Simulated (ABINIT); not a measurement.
## KZnF₃: positron calculation (part 1 of 2)

System: KZnF₃ (Pm-3m, 5 atoms in the cell).
Method: Kohn-Sham DFT of a periodic cell, LDA, JTH PAW LDA v2.0, no spin polarisation (ABINIT 10.8.3).

The structure derives from an entry of the Crystallography Open Database.

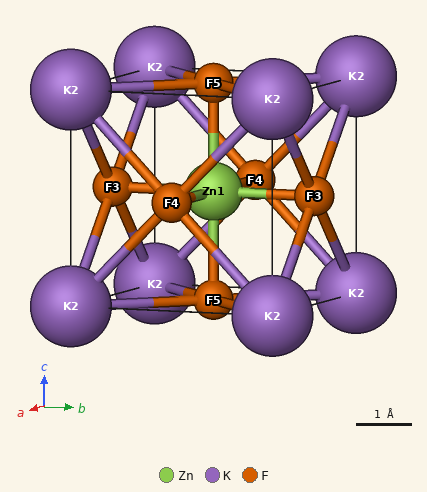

Fig. 1: The structure (ball-and-stick view of the cell of the calculation, seen slightly off an axis; atoms are numbered from 1 in the order of the input). An atom can appear more than once, as a periodic image.

### Key numbers

| quantity | value |
| --- | --- |
| outcome | converged |
| space group (tolerance 0.01 Å) | Pm-3m (221) |
| electrons treated | 42 |
| free energy | −4528.2721 eV |
| positron lifetime (one of the program's estimates) | 159.7 ps |
| Fermi energy | 4.222 eV |
| gap on the k-point mesh | 3.98 eV |
| pressure | 0.00 GPa |
| largest force (length of the vector) | under 0.001 eV/Å |
| hardware | 1 thread of Intel Xeon @ 2.50GHz (Skylake/Cascade Lake), 16 GiB of memory available, shared host |
| wall time | 1.9 min |
| peak memory | 0.11 GiB |

### Notes

Points of doubt noted for this run: PAW basis incomplete for positron.

### The input
```
# Datasets
ndtset 2

# Pseudopotentials
pp_dirpath "./"
pseudos "Zn.LDA_PW-JTH.xml, K.LDA_PW-JTH.xml, F.LDA_PW-JTH.xml"

# Structure
acell 3*1.0
rprim
     7.5080867206     0.0000000000     0.0000000000
     0.0000000000     7.5080867206     0.0000000000
     0.0000000000     0.0000000000     7.5080867206
ntypat 3
znucl 30 19 9
natom 5
typat 1 2 3 3 3
chkprim 0
chksymtnons 0
tolsym 1.0e-6
xred
            1/2            1/2            1/2
            0.0            0.0            0.0
            1/2            0.0            1/2
            0.0            1/2            1/2
            1/2            1/2            0.0

# Plane-wave basis
ecut 23.0
pawecutdg 45.0
ecutsm 0.5

# Exchange and correlation
ixc 7

# SCF cycle
nstep 80

# Output
iomode 3
prteig 0
prtebands 0
prtwf 0

# Dataset 1: electrons
kptopt1 1
ngkpt1 5 5 5
nshiftk1 1
shiftk1 0.0 0.0 0.0
nband1 26
occopt1 3
tsmear1 0.05 eV
tolvrs1 1.0e-10
prtden1 1

# Dataset 2: positron in the electrons' density
positron2 1
ixcpositron2 11
getden2 1
kptopt2 0
nkpt2 1
kpt2 0.0 0.0 0.0
nband2 1
occopt2 2
occ2 1.0
posocc2 1.0
toldfe2 1.0e-7
nline2 10
nnsclo2 2
optforces2 0
optstress2 0
prtden2 0
```

Launched with:
```bash
abinit run.abi > log 2>&1
```

### The program's output
```
.Version 10.8.3 of ABINIT
 DATASET    1 : space group Pm -3 m (#221); Bravais cP (primitive cubic)
================================================================================
 Values of the parameters that define the memory need for DATASET  1.
     intxc =       0    ionmov =       0      iscf =      17    lmnmax =      18
     lnmax =       6     mgfft =      36  mpssoang =       3    mqgrid =    3001
     natom =       5  nloc_mem =       2    nspden =       1   nspinor =       1
    nsppol =       1      nsym =      48    n1xccc =       1    ntypat =       3
    occopt =       3   xclevel =       1
       mpw =        2257          nfft =       46656          nkpt =          10
 PAW method is used; the additional fine FFT grid is defined by:
   mgfftf=        48    nfftf =    110592
================================================================================
================================================================================

 DATASET    2 : space group Pm -3 m (#221); Bravais cP (primitive cubic)
================================================================================
 Values of the parameters that define the memory need for DATASET  2.
     intxc =       0    ionmov =       0      iscf =      17    lmnmax =      18
     lnmax =       6     mgfft =      36  mpssoang =       3    mqgrid =    3001
     natom =       5  nloc_mem =       2    nspden =       1   nspinor =       1
    nsppol =       1      nsym =      48    n1xccc =       1    ntypat =       3
    occopt =       2   xclevel =       1
       mpw =        1103          nfft =       46656          nkpt =           1
 PAW method is used; the additional fine FFT grid is defined by:
   mgfftf=        48    nfftf =    110592
================================================================================
================================================================================

--------------------------------------------------------------------------------
------------- Echo of variables that govern the present computation ------------
--------------------------------------------------------------------------------
 -outvars: echo values of preprocessed input variables --------
            acell      1.0000000000E+00  1.0000000000E+00  1.0000000000E+00 Bohr
              amu      6.53900000E+01  3.90983000E+01  1.89984032E+01
          chkprim           0
      chksymtnons           0
             ecut      2.30000000E+01 Hartree
           ecutsm      5.00000000E-01 Hartree
           getden1          0
           getden2          1
              ixc           7
      ixcpositron1          1
      ixcpositron2         11
           jdtset        1    2
           kptopt1          1
           kptopt2          0
         kptrlatt        5    0    0      0    5    0      0    0    5
          kptrlen1     3.75404336E+01
          kptrlen2     3.00000000E+01
            natom           5
            nband1         26
            nband2          1
           ndtset           2
            ngfft          36      36      36
          ngfftdg          48      48      48
             nkpt1         10
             nkpt2          1
            nline1          4
            nline2         10
           nnsclo1          0
           nnsclo2          2
            nstep          80
             nsym          48
           ntypat           3
           occopt1          3
           occopt2          2
        optforces1          2
        optforces2          0
        optstress1          1
        optstress2          0
        pawecutdg      4.50000000E+01 Hartree
         positron1          0
         positron2          1
           prtden1          1
           prtden2          0
        prtebands           0
           prteig           0
            prtwf           0
            rprim      7.5080867206E+00  0.0000000000E+00  0.0000000000E+00
                       0.0000000000E+00  7.5080867206E+00  0.0000000000E+00
                       0.0000000000E+00  0.0000000000E+00  7.5080867206E+00
           shiftk1     0.00000000E+00  0.00000000E+00  0.00000000E+00
           shiftk2     5.00000000E-01  5.00000000E-01  5.00000000E-01
          spgroup         221
           toldfe1     0.00000000E+00 Hartree
           toldfe2     1.00000000E-07 Hartree
           tolsym      1.00000000E-06
           tolvrs1     1.00000000E-10
           tolvrs2     0.00000000E+00
           tsmear1     1.83746611E-03 Hartree
           tsmear2     1.00000000E-02 Hartree
            typat      1  2  3  3  3
           useylm           1
           xangst      1.9865541937E+00  1.9865541937E+00  1.9865541937E+00
                       0.0000000000E+00  0.0000000000E+00  0.0000000000E+00
                       1.9865541937E+00  0.0000000000E+00  1.9865541937E+00
                       0.0000000000E+00  1.9865541937E+00  1.9865541937E+00
                       1.9865541937E+00  1.9865541937E+00  0.0000000000E+00
            xcart      3.7540433603E+00  3.7540433603E+00  3.7540433603E+00
                       0.0000000000E+00  0.0000000000E+00  0.0000000000E+00
                       3.7540433603E+00  0.0000000000E+00  3.7540433603E+00
                       0.0000000000E+00  3.7540433603E+00  3.7540433603E+00
                       3.7540433603E+00  3.7540433603E+00  0.0000000000E+00
             xred      5.0000000000E-01  5.0000000000E-01  5.0000000000E-01
                       0.0000000000E+00  0.0000000000E+00  0.0000000000E+00
                       5.0000000000E-01  0.0000000000E+00  5.0000000000E-01
                       0.0000000000E+00  5.0000000000E-01  5.0000000000E-01
                       5.0000000000E-01  5.0000000000E-01  0.0000000000E+00
            znucl       30.00000   19.00000    9.00000

================================================================================

 chkinp: Checking input parameters for consistency, jdtset=   1.

 chkinp: Checking input parameters for consistency, jdtset=   2.

================================================================================
== DATASET  1 ==================================================================

--- !DatasetInfo
iteration_state: {dtset: 1, }
dimensions: {natom: 5, nkpt: 10, mband: 26, nsppol: 1, nspinor: 1, nspden: 1, mpw: 2257, }
cutoff_energies: {ecut:  23.0, pawecutdg:  45.0, }
electrons: {nelect:   4.20000000E+01, charge:   0.00000000E+00, occopt:   3.00000000E+00, tsmear:   1.83746611E-03, }
meta: {optdriver: 0, ionmov: 0, optcell: 0, iscf: 17, paral_kgb: 0, }
...

 Exchange-correlation functional for the present dataset will be:
  LDA: Perdew-Wang 92 LSD fit to Ceperley-Alder data - ixc=7
  J.P.Perdew and Y.Wang, PRB 45, 13244 (1992)

 Real(R)+Recip(G) space primitive vectors, cartesian coordinates (Bohr,Bohr^-1):
 R(1)=  7.5080867  0.0000000  0.0000000  G(1)=  0.1331897  0.0000000  0.0000000
 R(2)=  0.0000000  7.5080867  0.0000000  G(2)=  0.0000000  0.1331897  0.0000000
 R(3)=  0.0000000  0.0000000  7.5080867  G(3)=  0.0000000  0.0000000  0.1331897
 Unit cell volume ucvol=  4.2324111E+02 bohr^3
 Angles (23,13,12)=  9.00000000E+01  9.00000000E+01  9.00000000E+01 degrees

 Coarse grid specifications (used for wave-functions):

 getcut: wavevector=  0.0000  0.0000  0.0000  ngfft=  36  36  36
         ecut(hartree)=     23.000   => boxcut(ratio)=   2.22098

 getcut : COMMENT -
  Note that boxcut > 2.2 ; recall that boxcut=Gcut(box)/Gcut(sphere) = 2
  is sufficient for exact treatment of convolution.
  Such a large boxcut is a waste : you could raise ecut
  e.g. ecut=   28.363264 Hartrees makes boxcut=2

 Fine grid specifications (used for densities):

 getcut: wavevector=  0.0000  0.0000  0.0000  ngfft=  48  48  48
         ecut(hartree)=     45.000   => boxcut(ratio)=   2.11710

--- Pseudopotential description ------------------------------------------------
- pspini: atom type   1  psp file is ./Zn.LDA_PW-JTH.xml
 Pseudopotential format is: paw10
 basis_size (lnmax)=  6 (lmn_size= 18), orbitals=   0   0   1   1   2   2
 Spheres core radius: rc_sph= 2.30769763
 Shapefunction is SIN type: shapef(r)=[sin(pi*r/rshp)/(pi*r/rshp)]**2
 Radius for shape functions =  1.80965103
 Compensation charge density is not taken into account in XC energy/potential

- pspini: atom type   2  psp file is ./K.LDA_PW-JTH.xml
 Pseudopotential format is: paw10
 basis_size (lnmax)=  5 (lmn_size= 13), orbitals=   0   0   1   1   2
 Spheres core radius: rc_sph= 2.10865939
 Shapefunction is SIN type: shapef(r)=[sin(pi*r/rshp)/(pi*r/rshp)]**2
 Radius for shape functions =  2.00653367
 Compensation charge density is not taken into account in XC energy/potential

- pspini: atom type   3  psp file is ./F.LDA_PW-JTH.xml
 Pseudopotential format is: paw10
 basis_size (lnmax)=  4 (lmn_size=  8), orbitals=   0   0   1   1
 Spheres core radius: rc_sph= 1.40288605
 Shapefunction is SIN type: shapef(r)=[sin(pi*r/rshp)/(pi*r/rshp)]**2
 Radius for shape functions =  1.20455331
 Compensation charge density is not taken into account in XC energy/potential

   1.55299097E+03                                ecore*ucvol(ha*bohr**3)
--------------------------------------------------------------------------------

================================================================================

--- !BeginCycle
iteration_state: {dtset: 1, }
solver: {iscf: 17, nstep: 80, nline: 4, wfoptalg: 10, }
tolerances: {tolvrs: 1.00E-10, }
...

     iter   Etot(hartree)      deltaE(h)  residm     nres2
 ETOT  1  -164.82180499582    -1.648E+02 8.121E+00 3.517E+01
 ETOT  2  -166.60215972710    -1.780E+00 3.605E-01 9.275E+01
 ETOT  3  -166.44295642928     1.592E-01 7.977E-02 2.937E+01
 ETOT  4  -166.41648467293     2.647E-02 3.957E-02 3.301E+00
 ETOT  5  -166.41820663018    -1.722E-03 1.398E-02 3.409E+00
 ETOT  6  -166.41266477355     5.542E-03 5.026E-03 1.644E+00
 ETOT  7  -166.41093288267     1.732E-03 5.892E-03 1.095E-01
 ETOT  8  -166.41108558232    -1.527E-04 8.993E-03 1.411E-01
 ETOT  9  -166.41093326094     1.523E-04 1.645E-03 7.489E-02
 ETOT 10  -166.41078554103     1.477E-04 3.635E-03 3.118E-03
 ETOT 11  -166.41093365287    -1.481E-04 4.893E-04 5.882E-03
 ETOT 12  -166.41093353014     1.227E-07 1.419E-03 1.478E-03
 ETOT 13  -166.41094930574    -1.578E-05 3.057E-03 4.518E-03
 ETOT 14  -166.41102973198    -8.043E-05 9.196E-04 1.925E-02
 ETOT 15  -166.41104354331    -1.381E-05 2.509E-03 2.601E-02
 ETOT 16  -166.41091647695     1.271E-04 1.282E-03 9.288E-04
 ETOT 17  -166.41096094128    -4.446E-05 2.001E-04 1.376E-02
 ETOT 18  -166.41100326182    -4.232E-05 3.309E-04 2.151E-02
 ETOT 19  -166.41093204019     7.122E-05 8.132E-04 5.578E-03
 ETOT 20  -166.41092444125     7.599E-06 2.592E-04 1.698E-04
 ETOT 21  -166.41093118011    -6.739E-06 3.258E-04 9.267E-04
 ETOT 22  -166.41093297899    -1.799E-06 1.175E-04 3.096E-04
 ETOT 23  -166.41093482200    -1.843E-06 3.329E-05 1.255E-03
 ETOT 24  -166.41094014155    -5.320E-06 1.680E-04 5.595E-03
 ETOT 25  -166.41095184144    -1.170E-05 4.507E-05 1.246E-02
 ETOT 26  -166.41094331040     8.531E-06 8.954E-05 9.204E-03
 ETOT 27  -166.41093906306     4.247E-06 1.062E-04 4.876E-03
 ETOT 28  -166.41093597799     3.085E-06 6.796E-05 4.046E-03
 ETOT 29  -166.41093915461    -3.177E-06 2.888E-05 4.950E-03
 ETOT 30  -166.41093105747     8.097E-06 5.238E-05 1.434E-03
 ETOT 31  -166.41093164841    -5.909E-07 3.250E-05 7.181E-04
 ETOT 32  -166.41093097676     6.717E-07 4.262E-05 3.587E-05
 ETOT 33  -166.41093134809    -3.713E-07 2.288E-05 4.676E-06
 ETOT 34  -166.41093134532     2.774E-09 3.419E-05 2.599E-06
 ETOT 35  -166.41093133854     6.776E-09 5.748E-05 7.833E-07
 ETOT 36  -166.41093134199    -3.452E-09 2.711E-05 2.846E-06
 ETOT 37  -166.41093134075     1.249E-09 2.021E-05 1.053E-06
 ETOT 38  -166.41093134164    -8.974E-10 2.160E-05 8.947E-07
 ETOT 39  -166.41093134115     4.956E-10 1.758E-05 7.982E-07
 ETOT 40  -166.41093134020     9.469E-10 1.715E-05 6.544E-07
 ETOT 41  -166.41093133914     1.061E-09 1.534E-05 4.901E-07
 ETOT 42  -166.41093133807     1.065E-09 1.359E-05 3.212E-07
 ETOT 43  -166.41093133670     1.372E-09 1.323E-05 5.630E-08
 ETOT 44  -166.41093133663     7.213E-11 1.074E-05 5.862E-09
 ETOT 45  -166.41093133672    -9.223E-11 1.153E-05 7.140E-09
 ETOT 46  -166.41093133686    -1.422E-10 8.503E-06 3.519E-08
 ETOT 47  -166.41093133675     1.157E-10 1.031E-05 5.676E-09
 ETOT 48  -166.41093133675     6.253E-13 6.724E-06 5.297E-09
 ETOT 49  -166.41093133676    -9.493E-12 8.615E-06 5.294E-09
 ETOT 50  -166.41093133692    -1.648E-10 5.328E-06 3.309E-08
 ETOT 51  -166.41093133725    -3.290E-10 7.801E-06 9.059E-08
 ETOT 52  -166.41093133678     4.680E-10 4.228E-06 1.020E-08
 ETOT 53  -166.41093133673     4.860E-11 6.155E-06 2.585E-09
 ETOT 54  -166.41093133673     9.805E-12 3.343E-06 3.464E-10
 ETOT 55  -166.41093133673    -6.480E-12 5.430E-06 3.088E-10
 ETOT 56  -166.41093133673     9.663E-13 2.847E-06 6.176E-11

 At SCF step   56       nres2   =  6.18E-11 < tolvrs=  1.00E-10 =>converged.

 Cartesian components of stress tensor (hartree/bohr^3)
  sigma(1 1)= -7.86050752E-08  sigma(3 2)=  0.00000000E+00
  sigma(2 2)= -7.86050752E-08  sigma(3 1)=  0.00000000E+00
  sigma(3 3)= -7.86050752E-08  sigma(2 1)=  0.00000000E+00
```
